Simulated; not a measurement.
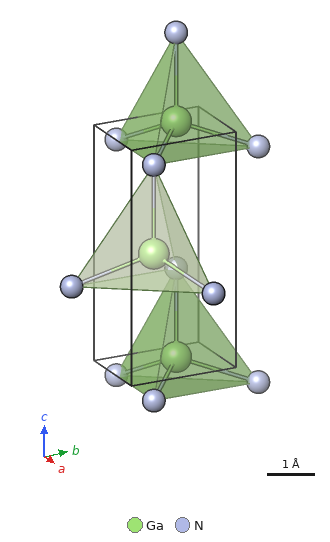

Fig. 1: The input geometry (polyhedral view of the cell of the calculation, seen slightly off an axis; polyhedra are completed across the faces of the cell). An atom can appear more than once, as a periodic image.

**Single-point calculation, with input and output: GaN**

- system: GaN (P6₃mc, 4 atoms in the cell)
- method: DFT PBEsol, scalar-relativistic, plane waves, PAW, no spin polarisation

The structure derives from a Materials Project entry.

Input file:
```yaml
crystal:
  lattice:
    - [3.1889304035, 0.0, 0.0]
    - [-1.5944652018, 2.7616947404, 0.0]
    - [0.0, 0.0, 5.19235725]
  atoms:
    - { symbol: Ga, position: [0.66666667, 0.33333333, 0.49908371] }
    - { symbol: Ga, position: [0.33333333, 0.66666667, 0.99908371] }
    - { symbol: "N", position: [0.66666667, 0.33333333, 0.87591629] }
    - { symbol: "N", position: [0.33333333, 0.66666667, 0.37591629] }
basis:
  ecutwfc: 420
kpoints:
  mp_grid: { grid: [6, 6, 4] }
hamiltonian:
  xc: pbesol
scf:
  occupations: { method: gaussian, width: 0.1 }
output:
  forces: true
  stress: true
  eigenvalues: true
```

Machine: 8 threads of AMD EPYC (Zen 4), 24 GiB of memory available, shared host.

Command:
```bash
dft run input.yaml --threads 8 --pin off --max-ram 16384MiB --backend cpu --events-out ev --progress --plain --runs-dir out
```

The program's output:
```
Engine: dft, x86_64-unknown-linux-gnu
Pseudopotentials: kind: paw
Pseudopotential: Ga, paw, valence charge 13, recommended cutoff 420 eV (normal), Ga.paw
Pseudopotential: N, paw, valence charge 5, recommended cutoff 420 eV (normal), N.paw
Functional definition: PBEsol
  exchange = pbesol_x
  correlation = pbesol_c
Crystal: 4 atoms, lattice volume = 45.728 Å³
Basis set: ecut = 420 eV, 917 PW (Γ), exchange–correlation on 48×48×72 points (8 copies of the dense FFT grid, shifted against one another)
Bands: 22, of which v1, the nominal top of the filled ones, is band 18 counted from 1 (17 counted from 0)
Symmetry: 12 space group operations
Space group: P63mc (ITA 186), of the structure as read, at distance tolerance 3.6e-5 Å
k-points: 21 of 144 (time reversal used)
Non-local potential: Ga, projectors of the file, l = 0: 2, l = 1: 2, l = 2: 3, l = 3: 1
Non-local potential: N, projectors of the file, l = 0: 2, l = 1: 2, l = 2: 1
PAW form: soft (Blöchl's): semilocal exchange-correlation on the pseudo side does not see the compensation charge
PAW frozen core: Ga, regenerated for the run's functional, and the local potential with it (the file was generated under x = pbe(κ = 0.804, μ = 0.2195149727645171), c = pbe(β = 0.06672455060314922))
PAW frozen core: N, regenerated for the run's functional, and the local potential with it (the file was generated under x = pbe(κ = 0.804, μ = 0.2195149727645171), c = pbe(β = 0.06672455060314922))
PAW one-centre angular grid: Ga, 590 points (default); XC on 64 Gauss nodes
PAW one-centre angular grid: N, 110 points (default); XC on 64 Gauss nodes
Initial density: superposition of atomic densities (neutral atoms: chi_scale 0, normalization atom), corrected by the library's trained network
Initial wavefunctions: pseudopotential atomic-orbital guess
Functional: x = pbesol(κ = 0.804, μ = 0.12345679012345678), c = pbesol(β = 0.046)
SCF iter   1: F=—  HF=-8245.708483 eV  |F-HF|=—  |Δ(HF+E_count)|=         —  Δρ=1.25e-2  dr2=6.95e-2  ethr=1.77e-3  ⟨swp⟩=4.6  Hψ=1785  notcnv=0
preconditioner: auto → Resta (q_TF=auto, 2.622 Å⁻¹)  ε∞=5.0  [insulator: Δε(μ)=1.749 eV  Ē_g=16.460 eV  σ=0.100 eV  W_gap=1.00  n_scr=22 (ndim 8)  ℏωp=32.9 eV  f_vac=0.009  D(μ)=0.00/eV (n_scr^D=0)  ε∞_Penn≈5.0]
SCF iter   2: F=—  HF=-8245.688897 eV  |F-HF|=—  |Δ(HF+E_count)|=   1.96e-2  Δρ=1.84e-3  dr2=1.59e-3  ethr=1.93e-4  ⟨swp⟩=2.1  Hψ=809  notcnv=0
SCF iter   3: F=—  HF=-8245.688716 eV  |F-HF|=—  |Δ(HF+E_count)|=   1.81e-4  Δρ=8.69e-4  dr2=2.57e-4  ethr=4.40e-6  ⟨swp⟩=2.1  Hψ=597  notcnv=0
SCF iter   4: F=—  HF=-8245.688738 eV  |F-HF|=—  |Δ(HF+E_count)|=   2.14e-5  Δρ=1.54e-4  dr2=1.22e-5  ethr=7.14e-7  ⟨swp⟩=2.0  Hψ=840  notcnv=0
SCF iter   5: F=—  HF=-8245.688715 eV  |F-HF|=—  |Δ(HF+E_count)|=   2.24e-5  Δρ=1.04e-4  dr2=3.12e-6  ethr=3.39e-8  ⟨swp⟩=2.0  Hψ=836  notcnv=0
SCF iter   6: F=—  HF=-8245.688717 eV  |F-HF|=—  |Δ(HF+E_count)|=   1.92e-6  Δρ=1.99e-5  dr2=1.31e-7  ethr=8.67e-9  ⟨swp⟩=2.8  Hψ=840  notcnv=0
SCF iter   7: F=-8245.688717 eV  HF=-8245.688717 eV  |F-HF|=5.16e-9  |Δ(HF+E_count)|=   7.76e-8  Δρ=3.02e-6  dr2=4.11e-9  ethr=2.78e-10  ⟨swp⟩=4.0  Hψ=1577  notcnv=0
SCF 1 converged in 7 iterations: F = -8245.688717 eV  dr2 = 4.11e-9
  greatest PAW one-centre occupation: 0.995 electrons in one spin orbital (limit 2), on the Ga atom at site 1 (counted from 0), in its partial waves of l = 2
SCF converged after 7 iterations
Free energy (F): -8245.688717 eV
Harris-Foulkes:  -8245.688717 eV  (|F-HF|=5.16e-9)
Internal energy: -8245.688717 eV  (E = F + TS)
E sigma→0 (E₀):  -8245.688717 eV
Fermi energy:    10.466145 eV
--- Per-component energies (eV) ---
  E_band       = -15.671108
  E_kinetic    = 493.117196
  E_local      = -3905.798502  (includes V_loc(G=0)·N_el)
  E_nonlocal   = 951.043418
  E_hartree    = 1794.030131
  E_xc         = -255.231696
  E_vxc        = -267.538158  (∫ρ·V_xc dr)
  E_paw        = -4152.126516  (= ΣΔE_a)
  E_vpaw       = -874.556206  (= ΣTr[D̂ρ^β])
  E_aug_tail   = 0.000113  (compensation charges beyond the density's cutoff)
  E_ewald      = -3172.505015
  E_core_change = 1.782153  (= ΣΔE_core)
  E_smearing   = -0.000000  (= −TS)
  E_closure    = 0.000000  (closes the sum)
  Σ components = -8245.688717   (vs F -8245.688717, Δ=0.00e0)
--- Forces (eV/Å), atoms counted from 1 ---
  atom   1  Ga    -0.00000000    -0.00000000     0.00559047
  atom   2  Ga     0.00000000     0.00000000     0.00559047
  atom   3  N     -0.00000000    -0.00000000    -0.00559320
  atom   4  N     -0.00000000     0.00000000    -0.00559320
  max |Σ_I F_I| component: 5.46e-6 eV/Å
--- Stress (GPa, compression-positive) ---
       -1.034126       0.000000      -0.000000
       -0.000000      -1.034126       0.000000
       -0.000000       0.000000      -0.970245
  P = ⅓ Tr σ = -1.0128 GPa (-10.128 kbar)
--- Band table (eV; the first three rows and the last of 21) ---
  k-point 0: bands = ["-6.4200", "-5.5057", "-3.9363", "-3.9214", "-3.9214", "-3.8607", "-3.8607", "-3.6693", "-3.6693", "-3.5708", "-3.5708", "-2.3002", "2.4283", "8.4999", "8.4999", "9.5050", "9.5433", "9.5433", "11.3853", "13.7026", "18.6257", "19.3233"]
  k-point 1: bands = ["-6.2430", "-5.5781", "-3.9178", "-3.9178", "-3.8797", "-3.8745", "-3.8745", "-3.6499", "-3.6499", "-3.5807", "-3.5807", "-2.8594", "3.4917", "7.9891", "8.6465", "8.6465", "9.3840", "9.3840", "12.5935", "13.8119", "18.2336", "18.9568"]
  k-point 2: bands = ["-5.8541", "-5.8541", "-3.9010", "-3.9010", "-3.9010", "-3.9010", "-3.6108", "-3.6108", "-3.6108", "-3.6108", "-3.5833", "-3.5833", "5.6729", "5.6729", "9.0089", "9.0089", "9.0089", "9.0089", "13.7139", "13.7139", "17.8958", "17.8958"]
  k-point 20: bands = ["-5.3353", "-5.3353", "-3.8030", "-3.8030", "-3.7867", "-3.7867", "-3.6488", "-3.6488", "-3.6244", "-3.6244", "-1.8472", "-1.8472", "3.3335", "3.3335", "5.2975", "5.2975", "8.0589", "8.0589", "15.8551", "15.8551", "16.7360", "16.7360"]
```

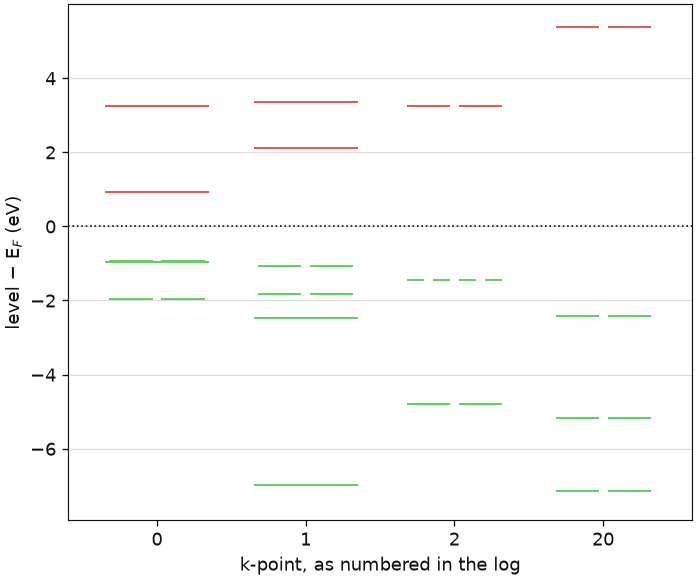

Fig. 2: Kohn–Sham levels near the Fermi level (dotted) at the few k-points that the log prints; levels within 0.02 eV of each other stand side by side. Among these points the highest filled and lowest empty levels are 1.84 eV apart, which is the gap on the mesh.

Summary:

| quantity | value |
| --- | --- |
| outcome | converged |
| space group (tolerance 0.01 Å) | P6₃mc (186) |
| electrons treated | 36 |
| free energy | −8245.6887 eV |
| Fermi energy | 10.466 eV |
| gap on the k-point mesh | 1.84 eV |
| pressure | −1.01 GPa |
| largest force (length of the vector) | 0.006 eV/Å |
| wall time | 1.6 s (CPU time 1.8 s) |
| peak memory | 0.43 GiB |
